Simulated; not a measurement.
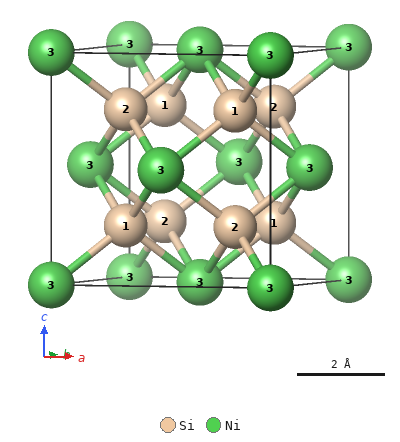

The structure (ball-and-stick view of the cell 4 times as large as that of the calculation, set on its symmetry axes, seen at an oblique angle; atoms are numbered from 1 in the order of the input).

## NiSi$_{2}$: field-gradient calculation

- system: NiSi$_{2}$ (Fm-3m, 3 atoms in the cell)
- method: DFT, r2SCAN, plane-wave PAW, default files, scalar-relativistic, spin-polarised

It belongs to a series of runs on one base structure; here: functional r2SCAN at the relaxed positions. Figures and captions count atoms from 1; the log counts them from 0 in places.

### Output
```
Engine: dft, aarch64-unknown-linux-gnu
Pseudopotentials: kind: paw
Pseudopotential: Si, paw, valence charge 4, recommended cutoff 500 eV (meta_gga), Si.paw
Pseudopotential: Ni, paw, valence charge 18, recommended cutoff 500 eV (meta_gga), Ni.paw
Functional definition: r2SCAN
  parameter k0 = 0.174
  parameter k1 = 0.065
  parameter a1 = 4.9479
  exchange = r2scan_x(k0 = k0, k1 = k1, a1 = a1)
  correlation = r2scan_c
Crystal: 3 atoms, lattice volume = 39.497 Å³
Basis set: ecut = 500 eV, 965 PW (Γ), exchange–correlation on 120×120×120 points (64 copies of the dense FFT grid, shifted against one another)
Bands: 18, of which v1, the nominal top of the filled ones, is band 13 counted from 1 (12 counted from 0)
Symmetry: 48 space group operations
Space group: Fm-3m (ITA 225), of the structure as read, at distance tolerance 3.4e-5 Å
Magnetic group: BNS 225.116 (UNI 1618), of the structure as read, at distance tolerance 3.4e-5 Å
k-points: 120 of 3375
Non-local potential: Si, projectors of the file, l = 0: 2, l = 1: 2, l = 2: 2
Non-local potential: Ni, projectors of the file, l = 0: 3, l = 1: 2, l = 2: 3, l = 3: 1
PAW form: soft (Blöchl's): semilocal exchange-correlation on the pseudo side does not see the compensation charge
PAW frozen core: Si, regenerated for the run's functional (the file was generated under x = pbe(κ = 0.804, μ = 0.2195149727645171), c = pbe(β = 0.06672455060314922))
PAW frozen core: Ni, regenerated for the run's functional (the file was generated under x = pbe(κ = 0.804, μ = 0.2195149727645171), c = pbe(β = 0.06672455060314922))
PAW one-centre angular grid: Si, 302 points (default); XC on 160 Gauss nodes
PAW one-centre angular grid: Ni, 590 points (default); XC on 160 Gauss nodes
Initial density: superposition of atomic densities (chi_scale 0.1, normalization cell)
Starting moments: Σ|m| = 1.5 μB on 1 of 3 sites
Initial wavefunctions: pseudopotential atomic-orbital guess
Functional: x = r2scan, c = r2scan; τ floored in thin density (d = 2e-4 eV/Å³)
SCF iter   1: F=—  HF=-7121.870930 eV  |F-HF|=—  |Δ(HF+E_count)|=         —  Δρ=7.04e-2 (↑7.04e-2 ↓4.45e-2)  dr2=1.04e0  dr2_τ=2.28e-2  dr2_m=9.32e-1  M=0.368 μB ∫|m|=1.015 μB  β_m=0.40  ethr=3.10e-3  ⟨swp⟩=6.2  Hψ=22645  notcnv=0
Mixer restart at iter 1: flushing history
preconditioner: auto → Kerker (q_TF=auto, 2.545 Å⁻¹)  [metal: Δε(μ)=0.005 eV  Ē_g=9.419 eV  σ=0.050 eV  W_gap=0.02  n_scr=14 (ndim 8)  ℏωp=25.1 eV  f_vac=0.000  D(μ)=0.73/eV (n_scr^D=0)]
spin=Collinear: Kerker preconditioning applied to the charge; magnetization (m = ρ↑ − ρ↓) channel mixes plain (no charge-response kernel on spin).
SCF iter   2: F=—  HF=-7122.326282 eV  |F-HF|=—  |Δ(HF+E_count)|=   4.55e-1  Δρ=5.98e-2 (↑3.26e-2 ↓5.98e-2)  dr2=1.11e0  dr2_τ=4.12e-3  dr2_m=6.39e-1  M=0.289 μB ∫|m|=0.822 μB  β_m=0.41  ethr=3.10e-3  ⟨swp⟩=2.0  Hψ=7350  notcnv=0  defer=114  κ⁻¹=1.0e0(r=1)
SCF iter   3: F=—  HF=-7122.931317 eV  |F-HF|=—  |Δ(HF+E_count)|=   6.05e-1  Δρ=5.06e-2 (↑2.88e-2 ↓5.06e-2)  dr2=9.07e-1  dr2_τ=2.09e-3  dr2_m=4.65e-1  M=0.257 μB ∫|m|=0.753 μB  β_m=0.30  ethr=3.10e-3  ⟨swp⟩=2.0  Hψ=5372  notcnv=0  defer=104  κ⁻¹=2.3e-2(r=2)
SCF iter   4: F=—  HF=-7124.365002 eV  |F-HF|=—  |Δ(HF+E_count)|=    1.43e0  Δρ=9.88e-3 (↑9.88e-3 ↓8.01e-3)  dr2=1.38e-1  dr2_τ=2.33e-4  dr2_m=1.10e-2  M=0.064 μB ∫|m|=0.279 μB  β_m=0.30  ethr=3.10e-3  ⟨swp⟩=3.1  Hψ=9332  notcnv=0  defer=112  κ⁻¹=7.7e-4(r=3)
SCF iter   5: F=—  HF=-7124.369262 eV  |F-HF|=—  |Δ(HF+E_count)|=         —  Δρ=5.38e-3 (↑5.38e-3 ↓4.25e-3)  dr2=2.31e-2  dr2_τ=1.73e-4  dr2_m=4.16e-3  M=0.036 μB ∫|m|=0.169 μB  β_m=0.30  ethr=5.30e-4  ⟨swp⟩=2.6  Hψ=9892  notcnv=0  defer=65
Mixer restart at iter 5: flushing history
SCF iter   6: F=—  HF=-7124.402698 eV  |F-HF|=—  |Δ(HF+E_count)|=   3.34e-2  Δρ=6.94e-3 (↑6.94e-3 ↓3.56e-3)  dr2=1.65e-2  dr2_τ=6.19e-5  dr2_m=3.41e-3  M=0.035 μB ∫|m|=0.145 μB  β_m=0.30  ethr=8.89e-5  ⟨swp⟩=2.1  Hψ=5448  notcnv=0  defer=65  κ⁻¹=1.0e0(r=1)
SCF iter   7: F=—  HF=-7124.425595 eV  |F-HF|=—  |Δ(HF+E_count)|=   2.29e-2  Δρ=6.32e-3 (↑6.32e-3 ↓2.67e-3)  dr2=1.27e-2  dr2_τ=5.75e-5  dr2_m=3.17e-3  M=0.033 μB ∫|m|=0.131 μB  β_m=1.00  ethr=6.34e-5  ⟨swp⟩=2.5  Hψ=6080  notcnv=0  defer=65  κ⁻¹=2.9e-2(r=2)
SCF iter   8: F=—  HF=-7124.474364 eV  |F-HF|=—  |Δ(HF+E_count)|=   4.88e-2  Δρ=3.73e-3 (↑3.73e-3 ↓1.35e-3)  dr2=7.90e-3  dr2_τ=9.68e-6  dr2_m=6.55e-4  M=0.019 μB ∫|m|=0.055 μB  β_m=0.45  ethr=4.87e-5  ⟨swp⟩=2.1  Hψ=8469  notcnv=0  defer=65  κ⁻¹=7.6e-3(r=3)
SCF iter   9: F=—  HF=-7124.476681 eV  |F-HF|=—  |Δ(HF+E_count)|=   2.32e-3  Δρ=8.66e-4 (↑7.40e-4 ↓8.66e-4)  dr2=1.22e-3  dr2_τ=2.49e-6  dr2_m=1.69e-5  M=0.009 μB ∫|m|=0.021 μB  β_m=0.72  ethr=3.04e-5  ⟨swp⟩=2.2  Hψ=7183  notcnv=0  defer=65  κ⁻¹=1.2e-3(r=4)
SCF iter  10: F=—  HF=-7124.479041 eV  |F-HF|=—  |Δ(HF+E_count)|=   2.36e-3  Δρ=6.03e-4 (↑4.89e-4 ↓6.03e-4)  dr2=2.36e-4  dr2_τ=6.27e-7  dr2_m=3.93e-6  M=0.000 μB ∫|m|=0.002 μB  β_m=1.00  ethr=4.71e-6  ⟨swp⟩=2.0  Hψ=7900  notcnv=0  defer=62  κ⁻¹=4.0e-4(r=5)
SCF iter  11: F=—  HF=-7124.479150 eV  |F-HF|=—  |Δ(HF+E_count)|=   1.08e-4  Δρ=1.02e-3 (↑1.02e-3 ↓8.06e-4)  dr2=8.53e-4  dr2_τ=5.87e-7  dr2_m=4.65e-6  M=-0.002 μB ∫|m|=0.006 μB  β_m=0.30  ethr=9.09e-7  ⟨swp⟩=2.0  Hψ=7690  notcnv=0  defer=58  κ⁻¹=1.4e-4(r=6)
SCF iter  12: F=—  HF=-7124.479334 eV  |F-HF|=—  |Δ(HF+E_count)|=   1.84e-4  Δρ=6.26e-4 (↑6.26e-4 ↓5.86e-4)  dr2=3.92e-4  dr2_τ=3.28e-7  dr2_m=4.81e-7  M=-0.002 μB ∫|m|=0.005 μB  β_m=0.30  ethr=9.09e-7  ⟨swp⟩=2.0  Hψ=5507  notcnv=0  defer=58  κ⁻¹=1.8e-5(r=7)
SCF iter  13: F=—  HF=-7124.479461 eV  |F-HF|=—  |Δ(HF+E_count)|=   1.28e-4  Δρ=1.13e-4 (↑1.13e-4 ↓7.33e-5)  dr2=5.10e-6  dr2_τ=1.33e-8  dr2_m=1.60e-6  M=-0.001 μB ∫|m|=0.005 μB  β_m=0.30  ethr=9.09e-7  ⟨swp⟩=2.3  Hψ=6262  notcnv=0  defer=58  κ⁻¹=4.3e-6(r=8)
SCF iter  14: F=—  HF=-7124.479472 eV  |F-HF|=—  |Δ(HF+E_count)|=   1.10e-5  Δρ=1.55e-4 (↑1.55e-4 ↓1.28e-4)  dr2=2.54e-5  dr2_τ=5.08e-8  dr2_m=1.67e-7  M=-0.001 μB ∫|m|=0.003 μB  β_m=1.00  ethr=1.96e-8  ⟨swp⟩=2.0  Hψ=7491  notcnv=0  defer=58  κ⁻¹=1.2e-5(r=8)
SCF iter  15: F=—  HF=-7124.479490 eV  |F-HF|=—  |Δ(HF+E_count)|=   1.78e-5  Δρ=7.76e-5 (↑6.33e-5 ↓7.76e-5)  dr2=4.52e-6  dr2_τ=3.14e-9  dr2_m=2.06e-8  M=-0.000 μB ∫|m|=0.001 μB  β_m=1.00  ethr=1.96e-8  ⟨swp⟩=2.4  Hψ=7652  notcnv=0  defer=58  κ⁻¹=3.5e-6(r=8)
SCF iter  16: F=—  HF=-7124.479490 eV  |F-HF|=—  |Δ(HF+E_count)|=   2.33e-7  Δρ=1.71e-5 (↑9.51e-6 ↓1.71e-5)  dr2=2.05e-8  dr2_τ=2.88e-10  dr2_m=5.83e-8  M=-0.000 μB ∫|m|=0.001 μB  β_m=1.00  ethr=1.74e-8  ⟨swp⟩=2.3  Hψ=6148  notcnv=0  defer=58  κ⁻¹=4.2e-7(r=8)
SCF iter  17: F=—  HF=-7124.479492 eV  |F-HF|=—  |Δ(HF+E_count)|=   1.82e-6  Δρ=1.03e-5 (↑1.03e-5 ↓3.21e-6)  dr2=2.72e-8  dr2_τ=1.90e-10  dr2_m=1.19e-8  M=-0.000 μB ∫|m|=0.001 μB  β_m=0.30  ethr=7.88e-11  ⟨swp⟩=2.9  Hψ=8822  notcnv=0  defer=58  κ⁻¹=3.9e-7(r=8)
SCF iter  18: F=—  HF=-7124.479493 eV  |F-HF|=—  |Δ(HF+E_count)|=   1.61e-6  Δρ=7.20e-6 (↑7.20e-6 ↓1.52e-6)  dr2=1.64e-8  dr2_τ=1.58e-11  dr2_m=3.70e-9  M=-0.000 μB ∫|m|=0.000 μB  β_m=0.38  ethr=7.88e-11  ⟨swp⟩=3.0  Hψ=8197  notcnv=0  defer=58  κ⁻¹=2.0e-7(r=8)
SCF iter  19: F=—  HF=-7124.479494 eV  |F-HF|=—  |Δ(HF+E_count)|=   3.14e-7  Δρ=2.83e-6 (↑2.53e-6 ↓2.83e-6)  dr2=6.32e-9  dr2_τ=1.11e-11  dr2_m=4.15e-10  M=0.000 μB ∫|m|=0.000 μB  β_m=1.00  ethr=6.32e-11  ⟨swp⟩=2.5  Hψ=7973  notcnv=0  defer=58  κ⁻¹=2.1e-7(r=8)
SCF iter  20: F=—  HF=-7124.479494 eV  |F-HF|=—  |Δ(HF+E_count)|=   5.60e-9  Δρ=2.57e-6 (↑5.08e-7 ↓2.57e-6)  dr2=2.32e-9  dr2_τ=3.34e-12  dr2_m=4.60e-10  M=0.000 μB ∫|m|=0.000 μB  β_m=0.44  ethr=2.43e-11  ⟨swp⟩=2.0  Hψ=7451  notcnv=0  defer=57  κ⁻¹=2.1e-7(r=8)
SCF iter  21: F=—  HF=-7124.479494 eV  |F-HF|=—  |Δ(HF+E_count)|=   1.05e-8  Δρ=7.93e-7 (↑6.00e-7 ↓7.93e-7)  dr2=5.39e-10  dr2_τ=8.47e-13  dr2_m=4.41e-12  M=0.000 μB ∫|m|=0.000 μB  β_m=1.00  ethr=8.94e-12  ⟨swp⟩=2.0  Hψ=7418  notcnv=0  defer=57  κ⁻¹=6.1e-8(r=8)
SCF iter  22: F=-7124.479494 eV  HF=-7124.479494 eV  |F-HF|=8.00e-11  |Δ(HF+E_count)|=  5.10e-10  Δρ=9.68e-7 (↑5.48e-7 ↓9.68e-7)  dr2=6.82e-10  dr2_τ=8.88e-13  dr2_m=1.65e-11  M=0.000 μB ∫|m|=0.000 μB  ethr=2.07e-12  ⟨swp⟩=2.3  Hψ=12623  notcnv=0
SCF 1 converged in 22 iterations: F = -7124.479494 eV  dr2 = 6.82e-10
  greatest PAW one-centre occupation: 1.000 electrons in one spin orbital (limit 2), on the Ni atom at site 2 (counted from 0), in its partial waves of l = 1
```

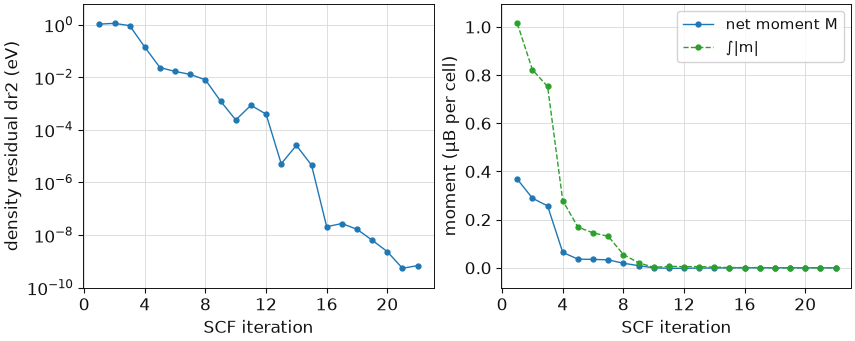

Convergence of the self-consistent field: density residual dr2 and magnetic moment against the SCF iteration. The residual falls unevenly and jumps up by a factor of two or more 2 times on the way down. The net moment goes from 0.4 to 0.0 μB per cell, and ∫|m| falls to zero.

```
the search or the solves at the SCF's close seem to have found levels that the self-consistency loop had missed (the run counts 3). By its estimate they hold under 1e-12 electrons; where the run keeps them, the occupations were computed again with them
WARN: the starting moments were not kept: the SCF closed with an absolute magnetisation of 1.4e-5 μB, where they sum to 1.5 μB in size (1 site). That is at most 0.1 of that sum. Measured as dr2_m measures the in/out step, that magnetisation stands 3.2e-10 eV from none, at or under the dr2_threshold of 1.0e-7 eV: it is no larger than a step whose dr2_m would equal this threshold. The system may hold no moment; this SCF shows only that its start led to no more than that. To try another start: raise the starting moments (crystal.atoms[].spin, magnetization.per_species, magnetization.initial_magnetization, or on a non-collinear deck that types none of these the spinor_matrix: blocks that start its atoms; where the total moment is fixed, keep their sum and leave initial_magnetization as it is; typed ones take the place of any that the run laid by itself, positive ones on a crystal's lanthanoids without a Hubbard term where scf.initial_density.shell_occupations: [] is typed) or, if the notice of its spin-set hold's release reads "site moments contracting" or "site moments show no strong build", lengthen the hold (scf.mixing.spin_hold: { on: { confirm: 4 } }). Each may lead to a state that holds a moment. A second SCF, from the converged charge density, with the starting moments and any scf.initial_density.shell_occupations laid on it anew, would have followed, and was not run: the deck does not ask for one (magnetization.retry_lost_moments is false, the default). To let it run, set magnetization.retry_lost_moments: true and run the deck again, where that key's refused combinations let it; where memory then withholds it, that run's warning says so.
this state was not tested for a lower state beside it, because the mixer in use, unlike msr1, does not test its closes by its own steps (another_mixer; see scf.mixing.algorithm and scf.lower_state_search)
SCF converged after 22 iterations
Magnetization: 0.0000 μB (13.0000 up, 13.0000 down)
Absolute magnetization: 0.0000 μB (∫|ρ↑−ρ↓|, with the PAW one-centre terms)
Spin contamination: 0.0000 ħ² per cell (⟨S²⟩ above its minimum at these occupations)
Per-site moments (μB) at R_I (Å): [(-4.877544301941085e-8, 0.9656074999021018), (-4.877544301669158e-8, 0.9656074999021016), (9.168808760113096e-6, 0.9656074999021016)]
Free energy (F): -7124.479494 eV
Harris-Foulkes:  -7124.479494 eV  (|F-HF|=8.00e-11)
Internal energy: -7124.473785 eV  (E = F + TS)
E sigma→0 (E₀):  -7124.476639 eV
Entropy (-TS):   -0.005709 eV (-1.903 meV/atom)
Fermi energy:    13.342190 eV
--- Per-component energies (eV) ---
  E_band       = -370.399736
  E_kinetic    = 370.383233
  E_local      = -4912.544485  (includes V_loc(G=0)·N_el)
  E_nonlocal   = 681.475480
  E_hartree    = 2129.334066
  E_xc         = -185.878144
  E_vxc        = -223.592773  (∫ρ·V_xc dr)
  E_paw        = -2678.942404  (= ΣΔE_a)
  E_vpaw       = -558.324394  (= ΣTr[D̂ρ^β])
  E_aug_tail   = 0.000259  (compensation charges beyond the density's cutoff)
  E_vtau       = 13.532399  (kinetic-family band-sum trace: ∫τ·v_τ [+ j·A + Jᵃ·Aᵃ] dr)
  E_ewald      = -2527.848854
  E_core_change = -0.452935  (= ΣΔE_core)
  E_smearing   = -0.005709  (= −TS)
  E_closure    = 0.000000  (closes the sum)
  Σ components = -7124.479494   (vs F -7124.479494, Δ=0.00e0)
--- Forces (eV/Å), atoms counted from 1 ---
  atom   1  Si    -0.00000000     0.00000000    -0.00000000
  atom   2  Si    -0.00000000    -0.00000000     0.00000000
  atom   3  Ni    -0.00000000    -0.00000000    -0.00000000
  max |Σ_I F_I| component: 7.40e-17 eV/Å
--- Stress (GPa, compression-positive) ---
       -1.674699       0.000000       0.000000
        0.000000      -1.674699       0.000000
        0.000000       0.000000      -1.674699
  P = ⅓ Tr σ = -1.6747 GPa (-16.747 kbar)
--- PAW observables at the nuclei: V_zz in 10²¹ V/m², potentials from the cell's mean, atoms counted from 1 ---
  atom   1  Si V_zz =    +0.000000   η = 0.0000   by run symmetry: forbidden
            electrostatic potential = -1363.223841 V   contact ρ = 12788.715429 e/Å³   contact ρ_s (e/Å³): all electrons +0.000047, valence +0.000046
  atom   2  Si V_zz =    +0.000000   η = 0.0000   by run symmetry: forbidden
            electrostatic potential = -1363.223841 V   contact ρ = 12788.715429 e/Å³   contact ρ_s (e/Å³): all electrons +0.000047, valence +0.000046
  atom   3  Ni V_zz =    -0.000000   η = 0.0000   by run symmetry: forbidden   C_q = -0.0000 MHz
            electrostatic potential = -3571.272872 V   contact ρ = 130289.295074 e/Å³   contact ρ_s (e/Å³): all electrons -0.000273, valence -0.000236
--- Band table (eV; the first three rows and the last of 240) ---
  k-point 0 ↑: bands = ["-95.0867", "-54.0025", "-54.0025", "-54.0025", "-1.3497", "7.7848", "7.7848", "7.7848", "9.5397", "9.5397", "13.3268", "15.0475", "15.0475", "15.0475", "15.5588", "15.5588", "15.5588", "18.3642"]
  k-point 1 ↑: bands = ["-95.0867", "-54.0025", "-54.0025", "-54.0025", "-1.2801", "7.6457", "7.8074", "7.8074", "9.5266", "9.5266", "13.1657", "14.2418", "14.6260", "14.6260", "15.9873", "15.9873", "16.6010", "18.0328"]
  k-point 2 ↑: bands = ["-95.0867", "-54.0027", "-54.0025", "-54.0025", "-1.0721", "7.2437", "7.8717", "7.8717", "9.4945", "9.4945", "12.3128", "14.0529", "14.0529", "14.1283", "16.3616", "16.3616", "17.5872", "17.7643"]
  k-point 119 ↓: bands = ["-95.0868", "-54.0033", "-54.0032", "-54.0029", "3.7805", "3.8632", "5.7462", "6.3325", "9.3007", "9.3448", "9.5887", "9.9224", "10.6641", "15.2242", "16.0128", "18.1299", "19.0716", "22.0954"]
--- Löwdin populations: 3 sites ---
  site symbol       q [e]    m [muB]
     0     Si      4.0663     0.0000
     1     Si      4.0663     0.0000
     2     Ni     17.4854     0.0000
  spilling = 0.014694 (of n_electrons = 26.000000)
```

The run was set up as follows.

### The input
```yaml
crystal:
  lattice:
    - [0.0, 2.703, 2.703]
    - [2.703, 0.0, 2.703]
    - [2.703, 2.703, 0.0]
  atoms:
    - { symbol: Si, position: [0.25, 0.25, 0.25] }
    - { symbol: Si, position: [0.75, 0.75, 0.75] }
    - { symbol: Ni, position: [0.0, 0.0, 0.0], spin: 1.5 }
magnetization:
  spin_polarized: true
kpoints:
  mp_grid: { grid: [15, 15, 15] }
scf:
  occupations: { method: fermi_dirac, width: 0.05 }
hamiltonian:
  xc: r2scan
  pseudopotentials: { kind: paw }
output:
  forces: true
  stress: true
  populations: true
  efg: { quadrupole_moments_barn: { Ni: 0.162 }, contact_densities: true }
```

Run as:
```bash
dft run input.yaml --threads 1 --pin off --max-ram 3072MiB --backend cpu --events-out ev --progress --plain --runs-dir out
```

### Summary

```tsv
quantity	value
outcome	converged
space group (tolerance 0.01 Å)	Fm-3m (225)
electrons treated	26
free energy	−7124.4795 eV
Fermi energy	13.342 eV
net moment of the cell	0.00 μB
integrated absolute moment	0.00 μB
pressure	−1.67 GPa
field gradient V_zz (10²¹ V/m²)	zero at all sites
largest force (length of the vector)	under 0.001 eV/Å
hardware	1 thread of Arm Neoverse V1, 24 GiB of memory available, shared host
wall time	50 s
peak memory	0.61 GiB
```

### Remarks

Warnings of the run: some starting moments were not kept; the state was not tested for a lower one.
